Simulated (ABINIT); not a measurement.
# BN (P6_3mc): G0W0 with ABINIT, start to end, part 2 of 3

How does a plane-wave GW calculation on BN (P6_3mc) run from the first input to the gap?

ABINIT 10.8.3; PBEsol and many-body steps on it, plane waves. Known limits of the many-body steps: not at the basis limit; coarse k mesh.

So far. Step 2 (Ground state): The gap is indirect, with the least direct gap 3.28 eV higher.

The database entry behind the starting cell has ideal inner coordinates that were not refined, so it need not match the best structure at ambient conditions.

### Step 3. Bands along the symmetry lines

Level of this step: DFT, PBEsol, plane waves, norm-conserving pseudopotentials (ABINIT).

Levels along a band path, at the cheap level, show where the edges lie and whether the meshes to come will hold them.

File run.abi:

```
acell 3*1.0 Angstrom
rprim 
  2.536000000002 -0.000000000000 0.000000000000
  -1.268000000000 2.196240423999 0.000000000000
  0.000000000000 0.000000000000 4.199000000000
ntypat 2
znucl 5 7
natom 4
typat 1 1 2 2
xred 
  0.666666666667 0.333333333333 0.000000000000
  0.333333333333 0.666666666667 0.500000000000
  0.666666666667 0.333333333333 0.375000000000
  0.333333333333 0.666666666667 0.875000000000
pp_dirpath "pseudos"
pseudos "B.upf, N.upf"
ecut 36
iscf -2
irdden 1
kptopt 0
nkpt 75
kpt 
  0.00000000 0.00000000 0.00000000
  0.06250000 0.00000000 0.00000000
  0.12500000 0.00000000 0.00000000
  0.18750000 0.00000000 0.00000000
  0.25000000 0.00000000 0.00000000
  0.31250000 0.00000000 0.00000000
  0.37500000 0.00000000 0.00000000
  0.43750000 0.00000000 0.00000000
  0.50000000 0.00000000 0.00000000
  0.47916667 0.04166667 0.00000000
  0.45833333 0.08333333 0.00000000
  0.43750000 0.12500000 0.00000000
  0.41666666 0.16666666 0.00000000
  0.39583333 0.20833333 0.00000000
  0.37500000 0.25000000 0.00000000
  0.35416666 0.29166666 0.00000000
  0.33333333 0.33333333 0.00000000
  0.29166666 0.29166666 0.00000000
  0.25000000 0.25000000 0.00000000
  0.20833333 0.20833333 0.00000000
  0.16666666 0.16666666 0.00000000
  0.12500000 0.12500000 0.00000000
  0.08333333 0.08333333 0.00000000
  0.04166667 0.04166667 0.00000000
  0.00000000 0.00000000 0.00000000
  0.00000000 0.00000000 0.06250000
  0.00000000 0.00000000 0.12500000
  0.00000000 0.00000000 0.18750000
  0.00000000 0.00000000 0.25000000
  0.00000000 0.00000000 0.31250000
  0.00000000 0.00000000 0.37500000
  0.00000000 0.00000000 0.43750000
  0.00000000 0.00000000 0.50000000
  0.06250000 0.00000000 0.50000000
  0.12500000 0.00000000 0.50000000
  0.18750000 0.00000000 0.50000000
  0.25000000 0.00000000 0.50000000
  0.31250000 0.00000000 0.50000000
  0.37500000 0.00000000 0.50000000
  0.43750000 0.00000000 0.50000000
  0.50000000 0.00000000 0.50000000
  0.47916667 0.04166667 0.50000000
  0.45833333 0.08333333 0.50000000
  0.43750000 0.12500000 0.50000000
  0.41666666 0.16666666 0.50000000
  0.39583333 0.20833333 0.50000000
  0.37500000 0.25000000 0.50000000
  0.35416666 0.29166666 0.50000000
  0.33333333 0.33333333 0.50000000
  0.29166666 0.29166666 0.50000000
  0.25000000 0.25000000 0.50000000
  0.20833333 0.20833333 0.50000000
  0.16666666 0.16666666 0.50000000
  0.12500000 0.12500000 0.50000000
  0.08333333 0.08333333 0.50000000
  0.04166667 0.04166667 0.50000000
  0.00000000 0.00000000 0.50000000
  0.50000000 0.00000000 0.50000000
  0.50000000 0.00000000 0.43750000
  0.50000000 0.00000000 0.37500000
  0.50000000 0.00000000 0.31250000
  0.50000000 0.00000000 0.25000000
  0.50000000 0.00000000 0.18750000
  0.50000000 0.00000000 0.12500000
  0.50000000 0.00000000 0.06250000
  0.50000000 0.00000000 0.00000000
  0.33333333 0.33333333 0.50000000
  0.33333333 0.33333333 0.43750000
  0.33333333 0.33333333 0.37500000
  0.33333333 0.33333333 0.31250000
  0.33333333 0.33333333 0.25000000
  0.33333333 0.33333333 0.18750000
  0.33333333 0.33333333 0.12500000
  0.33333333 0.33333333 0.06250000
  0.33333333 0.33333333 0.00000000
istwfk *1
nband 15
nbdbuf 2
tolwfr 1e-08
nstep 40
prtwf 0
prtvol 0
indata_prefix "in"
outdata_prefix "out"
tmpdata_prefix "tmp"
```

Command:

```bash
$ OMP_NUM_THREADS=1 mpirun -n 4 abinit run.abi > log
```

Numbers of over 12 decimals in the logs are rounded to 6 here.

The program printed:

```text
.Version 10.8.3 of ABINIT. v10.8.2 released Aug 2026.

 Symmetries : space group P6_3 m c (#186); Bravais hP (primitive hexag.)
[... echo of the input left out ...]
== DATASET  1 ==================================================================
-   mpi_nproc: 4, omp_nthreads: 1 (-1 if OMP is not activated)

--- !DatasetInfo
iteration_state: {dtset: 1, }
dimensions: {natom: 4, nkpt: 75, mband: 15, nsppol: 1, nspinor: 1, nspden: 1, mpw: 1677, }
cutoff_energies: {ecut:  36.0, pawecutdg:  -1.0, }
electrons: {nelect:   1.60000000E+01, charge:   0.00000000E+00, occopt:   1.00000000E+00, tsmear:   1.00000000E-02, }

 Real(R)+Recip(G) space primitive vectors, cartesian coordinates (Bohr,Bohr^-1):
 R(1)=  4.7923455  0.0000000  0.0000000  G(1)=  0.2086661  0.1204734  0.0000000
 R(2)= -2.3961727  4.1502929  0.0000000  G(2)=  0.0000000  0.2409468  0.0000000
 R(3)=  0.0000000  0.0000000  7.9349600  G(3)=  0.0000000  0.0000000  0.1260246
 Unit cell volume ucvol=  1.5782348E+02 bohr^3
 Angles (23,13,12)=  9.00000000E+01  9.00000000E+01  1.20000000E+02 degrees

 getcut: wavevector=  0.0000  0.0000  0.0000  ngfft=  27  27  45
         ecut(hartree)=     36.000   => boxcut(ratio)=   2.01065

--- Pseudopotential description ------------------------------------------------
- B Generated using ONCVPSP code by D. R. Hamann
-  5.00000   3.00000  180301                  znucl, zion, pspdat
12 -116133 1 -1 1534                          pspcod,pspxc,lmax,lloc,mmax
     nproj     2     2
  pspatm : epsatm=    3.20154509
         --- l  ekb(1:nproj) -->
             0    8.466603    1.247630
             1   -3.609180   -0.822621
 pspatm: atomic psp has been read  and splines computed

- N Generated using ONCVPSP code by D. R. Hamann
-  7.00000   5.00000  180301                  znucl, zion, pspdat
12 -116133 1 -1 1058                          pspcod,pspxc,lmax,lloc,mmax
     nproj     2     2
  pspatm : epsatm=    5.26508482
         --- l  ekb(1:nproj) -->
             0    7.464189    0.625868
[...]
pspatm: atomic psp has been read  and splines computed

--------------------------------------------------------------------------------

================================================================================
 prteigrs : about to open file out_EIG
 Non-SCF case, kpt    1 (  0.00000  0.00000  0.00000), residuals and eigenvalues=
  7.33E-09  2.02E-09  7.03E-09  2.44E-09  7.04E-09  3.08E-09  3.02E-09  4.31E-09
  5.14E-09  8.00E-09  2.36E-09  5.59E-09  8.42E-09  9.22E-09  7.32E-07
 -4.4125E-01 -2.8497E-01 -9.4657E-02  2.3440E-01  2.3440E-01  3.0390E-01
  3.1318E-01  3.1318E-01  6.2356E-01  6.2356E-01  6.2966E-01  6.6947E-01
[...]
Non-SCF case, kpt    2 (  0.06250  0.00000  0.00000), residuals and eigenvalues=
  2.48E-09  6.79E-09  7.99E-09  8.41E-09  4.77E-09  5.46E-09  3.51E-09  6.97E-09
[...]
Non-SCF case, kpt   74 (  0.33333  0.33333  0.06250), residuals and eigenvalues=
[...]
Non-SCF case, kpt   75 (  0.33333  0.33333  0.00000), residuals and eigenvalues=
[...]
-2.4143E-01 -2.4143E-01 -3.3614E-02  4.6253E-02  4.6253E-02  1.0858E-01
  1.1147E-01  1.1147E-01  4.9844E-01  8.1102E-01  8.1102E-01  8.2104E-01
[...]
--- !ResultsGS
iteration_state: {dtset: 1, }
comment   : Summary of ground state results
lattice_vectors:
- [  4.7923455,  -0.0000000,   0.0000000, ]
- [ -2.3961727,   4.1502929,   0.0000000, ]
- [  0.0000000,   0.0000000,   7.9349600, ]
lattice_lengths: [   4.79235,    4.79235,    7.93496, ]
lattice_angles: [ 90.000,  90.000, 120.000, ] # degrees, (23, 13, 12)
lattice_volume:   1.5782348E+02
convergence: {deltae:  0.000E+00, res2:  0.000E+00, residm:  9.999E-09, diffor:  0.000E+00, }
etotal    :  -2.67412940E+01
entropy   :   0.00000000E+00
fermie    :   3.13182380E-01
cartesian_stress_tensor: null
pressure_GPa: null
xred      :
- [  6.6667E-01,   3.3333E-01,  -1.9429E-16,  B]
- [  3.3333E-01,   6.6667E-01,   5.0000E-01,  B]
- [  6.6667E-01,   3.3333E-01,   3.7500E-01,  N]
- [  3.3333E-01,   6.6667E-01,   8.7500E-01,  N]
cartesian_forces: null
force_length_stats: {min: null, max: null, mean: null, }

 Integrated electronic density in atomic spheres:
 ------------------------------------------------
 Atom  Sphere_radius  Integrated_density
[...]
================================================================================

 ----iterations are completed or convergence reached----

 Mean square residual over all n,k,spin=   54.245E-10; max=  99.987E-10
 reduced coordinates (array xred) for    4 atoms
[...]
0.666666666667      0.333333333333      0.375000000000
       0.333333333333      0.666666666667      0.875000000000

 cartesian coordinates (angstrom) at end:
    1      1.268000     0.732080    -0.000000
    2      6.7e-13     1.464160     2.099500
    3      1.268000     0.732080     1.574625
    4      6.7e-13     1.464160     3.674125
 length scales=  1.889726125908  1.889726125908  1.889726125908 bohr
              =  1.000000000000  1.000000000000  1.000000000000 angstroms
 prteigrs : about to open file out_EIG
 Eigenvalues (hartree) for nkpt=  75  k points:
 kpt#   1, nband= 15, wtk=  1.00000, kpt=  0.0000  0.0000  0.0000 (reduced coord)
[...]
kpt#   2, nband= 15, wtk=  1.00000, kpt=  0.0625  0.0000  0.0000 (reduced coord)
[...]
kpt#   3, nband= 15, wtk=  1.00000, kpt=  0.1250  0.0000  0.0000 (reduced coord)
[...]
kpt#  74, nband= 15, wtk=  1.00000, kpt=  0.3333  0.3333  0.0625 (reduced coord)
  -0.24122   -0.24122   -0.03268    0.04166    0.04166    0.10631    0.11696    0.11696
   0.50248    0.79840    0.79840    0.81958    0.84816    0.84818    0.88362
 kpt#  75, nband= 15, wtk=  1.00000, kpt=  0.3333  0.3333  0.0000 (reduced coord)
  -0.24143   -0.24143   -0.03361    0.04625    0.04625    0.10858    0.11147    0.11147
   0.49844    0.81102    0.81102    0.82104    0.84786    0.84787    0.87490

== END DATASET(S) ==============================================================
================================================================================

 -outvars: echo values of variables after computation  --------
            nband          15
             nkpt          75
          spgroup         186
 [... the other variables as echoed above ...]

 Calculation completed.
```

Wall time 8.6 s (4 MPI ranks of Arm Neoverse V2, shared host); peak memory 0.25 GiB; 34 s of CPU time.

This step gave:

```
gap                        : 5.041 eV
k of the valence top       : 0, 0, 0
k of the conduction bottom : 0.3333, 0.3333, 0
least direct gap           : 8.317 eV
```

The gap is 5.041 eV, as in the run before at this level.

Electronic bands along the path, in eV, zero at the top of the highest filled band; v1 is the highest filled band, c1 the lowest empty one:

```tsv
point	v4	v3	v2	v1	c1	c2	c3	c4
Γ	-2.14	-0.25	0.00	0.00	8.45	8.45	8.61	9.70
M	-6.99	-5.06	-4.50	-2.15	6.70	7.91	10.70	11.57
K	-7.26	-5.57	-5.49	-5.49	5.04	13.55	13.55	13.82
Γ	-2.14	-0.25	0.00	0.00	8.45	8.45	8.61	9.70
A	-1.19	-1.19	-1.19	-1.19	9.60	9.60	10.01	10.01
L	-3.83	-3.83	-3.61	-3.61	6.55	6.55	10.08	10.08
H	-7.91	-7.91	-3.07	-3.07	9.37	9.37	10.11	10.11
A	-1.19	-1.19	-1.19	-1.19	9.60	9.60	10.01	10.01
jump to L	-3.83	-3.83	-3.61	-3.61	6.55	6.55	10.08	10.08
M	-6.99	-5.06	-4.50	-2.15	6.70	7.91	10.70	11.57
jump to H	-7.91	-7.91	-3.07	-3.07	9.37	9.37	10.11	10.11
K	-7.26	-5.57	-5.49	-5.49	5.04	13.55	13.55	13.82
```

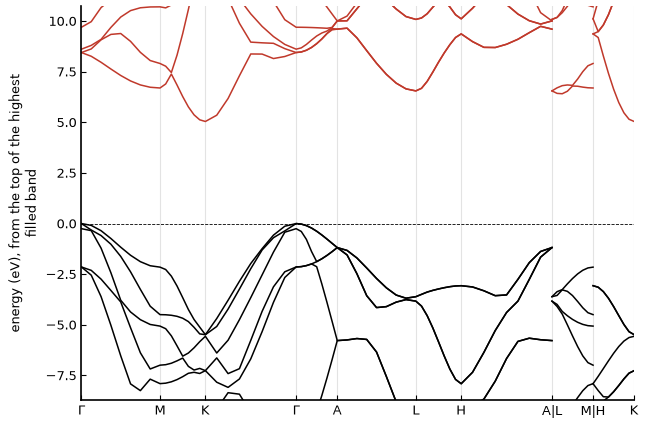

Electronic bands along the path; lines of filled and empty bands in two colours.

### Step 4. Empty states on the mesh, 3×3×2 mesh, 27 bands

The sums over transitions need many empty states on a uniform mesh; this step solves for them.

File run.abi:

```
acell 3*1.0 Angstrom
rprim 
  2.536000000002 -0.000000000000 0.000000000000
  -1.268000000000 2.196240423999 0.000000000000
  0.000000000000 0.000000000000 4.199000000000
ntypat 2
znucl 5 7
natom 4
typat 1 1 2 2
xred 
  0.666666666667 0.333333333333 0.000000000000
  0.333333333333 0.666666666667 0.500000000000
  0.666666666667 0.333333333333 0.375000000000
  0.333333333333 0.666666666667 0.875000000000
pp_dirpath "pseudos"
pseudos "B.upf, N.upf"
ecut 36
ngkpt 3 3 2
nshiftk 1
shiftk 0 0 0
kptopt 1
chksymbreak 0
iscf -2
irdden 1
istwfk *1
nband 27
nbdbuf 4
tolwfr 1e-09
nstep 60
prtvol 0
indata_prefix "in"
outdata_prefix "out"
tmpdata_prefix "tmp"
```

The program printed:

```text
.Version 10.8.3 of ABINIT. v10.8.2 released Aug 2026.

 Symmetries : space group P6_3 m c (#186); Bravais hP (primitive hexag.)
[... echo of the input left out ...]
== DATASET  1 ==================================================================
-   mpi_nproc: 4, omp_nthreads: 1 (-1 if OMP is not activated)

--- !DatasetInfo
iteration_state: {dtset: 1, }
dimensions: {natom: 4, nkpt: 6, mband: 27, nsppol: 1, nspinor: 1, nspden: 1, mpw: 1677, }
cutoff_energies: {ecut:  36.0, pawecutdg:  -1.0, }
electrons: {nelect:   1.60000000E+01, charge:   0.00000000E+00, occopt:   1.00000000E+00, tsmear:   1.00000000E-02, }

 Real(R)+Recip(G) space primitive vectors, cartesian coordinates (Bohr,Bohr^-1):
 R(1)=  4.7923455  0.0000000  0.0000000  G(1)=  0.2086661  0.1204734  0.0000000
 R(2)= -2.3961727  4.1502929  0.0000000  G(2)=  0.0000000  0.2409468  0.0000000
 R(3)=  0.0000000  0.0000000  7.9349600  G(3)=  0.0000000  0.0000000  0.1260246
 Unit cell volume ucvol=  1.5782348E+02 bohr^3
 Angles (23,13,12)=  9.00000000E+01  9.00000000E+01  1.20000000E+02 degrees

 getcut: wavevector=  0.0000  0.0000  0.0000  ngfft=  27  27  45
         ecut(hartree)=     36.000   => boxcut(ratio)=   2.01065

--- Pseudopotential description ------------------------------------------------
- B Generated using ONCVPSP code by D. R. Hamann
-  5.00000   3.00000  180301                  znucl, zion, pspdat
12 -116133 1 -1 1534                          pspcod,pspxc,lmax,lloc,mmax
     nproj     2     2
  pspatm : epsatm=    3.20154509
         --- l  ekb(1:nproj) -->
             0    8.466603    1.247630
             1   -3.609180   -0.822621
 pspatm: atomic psp has been read  and splines computed

- N Generated using ONCVPSP code by D. R. Hamann
-  7.00000   5.00000  180301                  znucl, zion, pspdat
12 -116133 1 -1 1058                          pspcod,pspxc,lmax,lloc,mmax
     nproj     2     2
  pspatm : epsatm=    5.26508482
         --- l  ekb(1:nproj) -->
             0    7.464189    0.625868
[...]
pspatm: atomic psp has been read  and splines computed

--------------------------------------------------------------------------------

================================================================================
 prteigrs : about to open file out_EIG
 Non-SCF case, kpt    1 (  0.00000  0.00000  0.00000), residuals and eigenvalues=
  3.59E-10  2.39E-10  6.55E-11  1.24E-10  2.68E-10  1.66E-10  1.12E-10  4.19E-10
  1.42E-10  3.90E-10  5.12E-10  6.70E-10  1.96E-10  6.76E-10  1.57E-10  5.24E-10
  6.45E-10  4.89E-10  4.04E-10  8.25E-10  9.03E-10  2.27E-10  5.69E-10  1.99E-08
[...]
-4.4125E-01 -2.8497E-01 -9.4657E-02  2.3440E-01  2.3440E-01  3.0390E-01
  3.1318E-01  3.1318E-01  6.2356E-01  6.2356E-01  6.2966E-01  6.6947E-01
  7.1368E-01  7.5417E-01  7.5417E-01  9.0747E-01  1.1063E+00  1.1111E+00
  1.1111E+00  1.2026E+00  1.2610E+00  1.2846E+00  1.2846E+00  1.3570E+00
[...]
prteigrs : prtvol=0 or 1, do not print more k-points.

--- !ResultsGS
iteration_state: {dtset: 1, }
comment   : Summary of ground state results
lattice_vectors:
- [  4.7923455,  -0.0000000,   0.0000000, ]
- [ -2.3961727,   4.1502929,   0.0000000, ]
- [  0.0000000,   0.0000000,   7.9349600, ]
lattice_lengths: [   4.79235,    4.79235,    7.93496, ]
lattice_angles: [ 90.000,  90.000, 120.000, ] # degrees, (23, 13, 12)
lattice_volume:   1.5782348E+02
convergence: {deltae:  0.000E+00, res2:  0.000E+00, residm:  9.394E-10, diffor:  0.000E+00, }
etotal    :  -2.67412940E+01
entropy   :   0.00000000E+00
fermie    :   3.13182380E-01
cartesian_stress_tensor: null
pressure_GPa: null
xred      :
- [  6.6667E-01,   3.3333E-01,  -1.9429E-16,  B]
- [  3.3333E-01,   6.6667E-01,   5.0000E-01,  B]
- [  6.6667E-01,   3.3333E-01,   3.7500E-01,  N]
- [  3.3333E-01,   6.6667E-01,   8.7500E-01,  N]
cartesian_forces: null
force_length_stats: {min: null, max: null, mean: null, }

 Integrated electronic density in atomic spheres:
 ------------------------------------------------
 Atom  Sphere_radius  Integrated_density
[...]
================================================================================

 ----iterations are completed or convergence reached----

 Mean square residual over all n,k,spin=   41.416E-11; max=  93.942E-11
 reduced coordinates (array xred) for    4 atoms
[...]
0.333333333333      0.666666666667      0.875000000000

 cartesian coordinates (angstrom) at end:
    1      1.268000     0.732080    -0.000000
    2      6.7e-13     1.464160     2.099500
    3      1.268000     0.732080     1.574625
    4      6.7e-13     1.464160     3.674125
 length scales=  1.889726125908  1.889726125908  1.889726125908 bohr
              =  1.000000000000  1.000000000000  1.000000000000 angstroms
 prteigrs : about to open file out_EIG
 Eigenvalues (hartree) for nkpt=   6  k points:
 kpt#   1, nband= 27, wtk=  0.05556, kpt=  0.0000  0.0000  0.0000 (reduced coord)
  -0.44125   -0.28497   -0.09466    0.23440    0.23440    0.30390    0.31318    0.31318
   0.62356    0.62356    0.62966    0.66947    0.71368    0.75417    0.75417    0.90747
   1.10630    1.11113    1.11113    1.20263    1.26105    1.28457    1.28457    1.35697
   1.62297    1.62297    1.69826
 prteigrs : prtvol=0 or 1, do not print more k-points.

== END DATASET(S) ==============================================================
================================================================================

 -outvars: echo values of variables after computation  --------
            nband          27
             nkpt           6
          spgroup         186
 [... the other variables as echoed above ...]

 Calculation completed.
```

The job ended after 2.5 s (4 MPI ranks; peak memory 0.07 GiB; 9.9 s of CPU time).

Numbers from this step:

```
gap                                                           : 5.041 eV
k of the valence top                                          : 0, 0, 0
k of the conduction bottom                                    : 0.3333, 0.3333, 0
least direct gap                                              : 8.446 eV
k points computed                                             : 6
lowest point of the top converged band, above the valence top : 26.43 eV
```

On this mesh the gap is 5.041 eV.

### Step 5. Screening, 3×3×2 mesh, 23 bands, screening to 106.1 eV

The RPA dielectric matrix is built and inverted for each q.

This step: RPA screening on PBEsol, plane waves, norm-conserving pseudopotentials.

run.abi: that of step 4 with these lines changed.

```diff
@@ -22,10 +22,11 @@
 chksymbreak 0
-iscf -2
-irdden 1
 istwfk *1
-nband 27
-nbdbuf 4
-tolwfr 1e-09
-nstep 60
-prtvol 0
+occopt 1
+irdwfk 1
+optdriver 3
+nband 23
+ecuteps 3.9
+inclvkb 2
+awtr 1
+symchi 1
 indata_prefix "in"
```

The program printed:

```text
.Version 10.8.3 of ABINIT. v10.8.2 released Aug 2026.

 Symmetries : space group P6_3 m c (#186); Bravais hP (primitive hexag.)
[... echo of the input left out ...]
== DATASET  1 ==================================================================
-   mpi_nproc: 4, omp_nthreads: 1 (-1 if OMP is not activated)

--- !DatasetInfo
iteration_state: {dtset: 1, }
dimensions: {natom: 4, nkpt: 6, mband: 23, nsppol: 1, nspinor: 1, nspden: 1, mpw: 1677, }
cutoff_energies: {ecut:  36.0, pawecutdg:  -1.0, }
electrons: {nelect:   1.60000000E+01, charge:   0.00000000E+00, occopt:   1.00000000E+00, tsmear:   1.00000000E-02, }

 SCREENING: Calculation of the susceptibility and dielectric matrices

 Based on a program developped by R.W. Godby, V. Olevano, G. Onida, and L. Reining.
 Incorporated in ABINIT by V. Olevano, G.-M. Rignanese, and M. Torrent.
.Using double precision arithmetic ; gwpc =  8

[... cell and pseudopotentials left out ...]
--------------------------------------------------------------------------------

 ==== K-mesh for the wavefunctions ====
 Number of points in the irreducible wedge :     6
[... list of points left out ...]
 Together with 12 symmetry operations and time-reversal symmetry
 yields    18 points in the full Brillouin Zone.

 ==== Q-mesh for the screening function ====
 Number of points in the irreducible wedge :     6
[... list of points left out ...]
 Together with 12 symmetry operations and time-reversal symmetry
 yields    18 points in the full Brillouin Zone.

 setmesh: FFT mesh size selected  =    15x   15x   30
          total number of points  =         6750

 vcoul_init : cutoff-mode = AUXILIARY_FUNCTION
 q-points for optical limit:   1
     1)      0.000010    0.000020    0.000030

- screening: taking advantage of time-reversal symmetry
- Maximum band index for partially occupied states nbvw = 8
- Remaining bands to be divided among processors   nbcw = 15
- Number of bands treated by each node ~3

 Number of electrons calculated from density =   16.0000; Expected =   16.0000
 average of density, n =  0.101379
 r_s =    1.3304
 omega_plasma =   30.7135 [eV]

 calculating chi0 at frequencies [eV] :
  1    0.000000E+00    0.000000E+00
  2    0.000000E+00    3.071353E+01

--------------------------------------------------------------------------------
  q-point number  1        q = ( 0.000000, 0.000000, 0.000000) [r.l.u.]
--------------------------------------------------------------------------------
[... chi0 elements left out ...]
 For q-point:  0.000010 0.000020 0.000030
  dielectric constant =   5.2239
  dielectric constant without local fields =   5.4685

  Average fulfillment of the sum rule on Im[epsilon] for q-point    1 :     37.33  [%]
[... wings left out ...]
  q-point number  2        q = ( 0.333333, 0.000000, 0.000000) [r.l.u.]
--------------------------------------------------------------------------------
[... chi0 elements left out ...]
  Average fulfillment of the sum rule on Im[epsilon] for q-point    2 :     50.12  [%]

 [... 4 further q-points ...]
```

The job ended after 1.8 s (4 MPI ranks; peak memory 0.07 GiB; 7.1 s of CPU time).

This step gave:

| Property | Result |
| --- | --- |
| ε∞ with local fields, on this mesh, along the program's q direction | 5.224 |
| the same without local fields | 5.468 |
| plasma frequency | 30.71 eV |
| plane waves in the screening matrix | 55 |

Local fields lower ε∞ by 4 %. On a Γ-centred mesh this coarse the value itself is usually too large, while a short band sum pulls it down.

[end of part 2 of 3]

[Paths, hosts, dates, memory and timing lines, banners, echoed tables and standing remarks are left out of the program output.]

[Logs are printed without paths, hosts, clocks, repeated set-up lines and the standing remarks that a program may print on its own settings, such as how far it seeks lower states.]

[Runs of the session that timed out or met a known fault of the program may be left out.]

[Hosts, paths, dates, database ids (printed as entryN), source tags and the programs' standing remarks are cut or masked in the printed files.]

[G0W0 gaps are taken among the corrected bands and points alone; a level outside them can change the order at an edge.]

[Where the unnamed code stands beside ABINIT at settings called matched, ABINIT's density can come from a denser mesh and the files from another edition; pairs whose starting gaps differed by over 0.03 eV were left out, so agreement reads better than it is.]
